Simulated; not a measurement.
Single-point calculation of CH5AlBF

The run: single-point calculation of CH5AlBF. Method and program: RKS r2SCAN-D4/def2-TZVPP.

The geometry comes from this level: PBE0-D4/def2-TZVP.

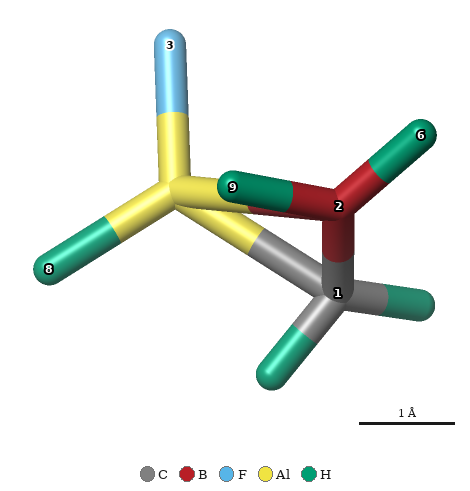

The structure (stick view, seen at a tilt; atoms are numbered from 1 in the order of the input). Sticks mark near contacts. Bond lengths as drawn: Al–B 2.22 Å, Al–C 2.04 Å, Al–F 1.65 Å, Al–H 1.57 Å, B–C 1.47 Å, B–H 1.19 to 1.25 Å and C–H 1.08 to 1.10 Å.

Input file
```yaml
crystal:
  periodic: [false, false, false]
  atoms:
    - {symbol: C, position_ang: [0.924004, 0.109752, -0.537461]}
    - {symbol: B, position_ang: [0.559739, 0.644411, 0.786400]}
    - {symbol: F, position_ang: [-2.337382, 0.334493, -0.475709]}
    - {symbol: Al, position_ang: [-0.978112, -0.573911, -0.261881]}
    - {symbol: H, position_ang: [1.343852, 0.728751, -1.321829]}
    - {symbol: H, position_ang: [0.599549, 1.776270, 1.150731]}
    - {symbol: H, position_ang: [1.142360, -0.957605, -0.685332]}
    - {symbol: H, position_ang: [-1.098929, -2.132666, -0.124241]}
    - {symbol: H, position_ang: [-0.106200, -0.121066, 1.514059]}
basis:
  gaussian: {orbitals: def2-TZVPP}
hamiltonian: {xc: r2scan, dispersion: d4}
```

Run on 2 threads of Arm Neoverse V2, 23 GiB of memory available, shared host.

Launch command:
```bash
dft run in.yaml --threads 2 --pin off --events-out ev --progress --plain --max-ram 4352MiB
```

Log
```
Functional definition: r2SCAN
  name "r2SCAN"
  cite "Furness, Kaplan, Ning, Perdew & Sun, J. Phys. Chem. Lett. 11, 8208 (2020) doi:10.1021/acs.jpclett.0c02405"
  cite "Furness, Kaplan, Ning, Perdew & Sun, J. Phys. Chem. Lett. 11, 9248 (2020) doi:10.1021/acs.jpclett.0c03077"
  parent r2scan
  parameter k0 = 0.174
  parameter k1 = 0.065
  parameter a1 = 4.9479
  exchange = r2scan_x(k0 = k0, k1 = k1, a1 = a1)
  correlation = r2scan_c
1069 factors; their error is unknown
mean field evaluation 1: about -11099.5599 eV, gradient 6.8e1 eV
mean field evaluation 2: about -11084.5148 eV, gradient 1.1e2 eV
mean field evaluation 4: about -11109.2833 eV, gradient 8.3e0 eV
mean field evaluation 8: about -11109.4218 eV, gradient 1.7e-1 eV
mean field evaluation 16: about -11109.4063 eV, gradient 1.7e-4 eV
mean field -11109.40630870 eV, -408.2631516188 hartree, gradient 5.4e-5 eV, S^2 0.000000; 0 other end points of the search recorded, 0 dependent functions left out
reference -11109.40632290 eV, -408.2631521406 hartree; 19, 19 occupied and 186, 186 virtual orbitals, 1069 factors
Total energy: -11109.44068973 eV, -408.2644150981 hartree
```

Key numbers

```tsv
quantity	value
outcome	converged
total energy	−11109.4407 eV
mean-field energy	−11109.4063 eV
dispersion energy	−0.0344 eV
SCF solution under orbital rotations	stable
wall time	3.8 s (CPU time 7.2 s)
peak memory	0.23 GiB
```
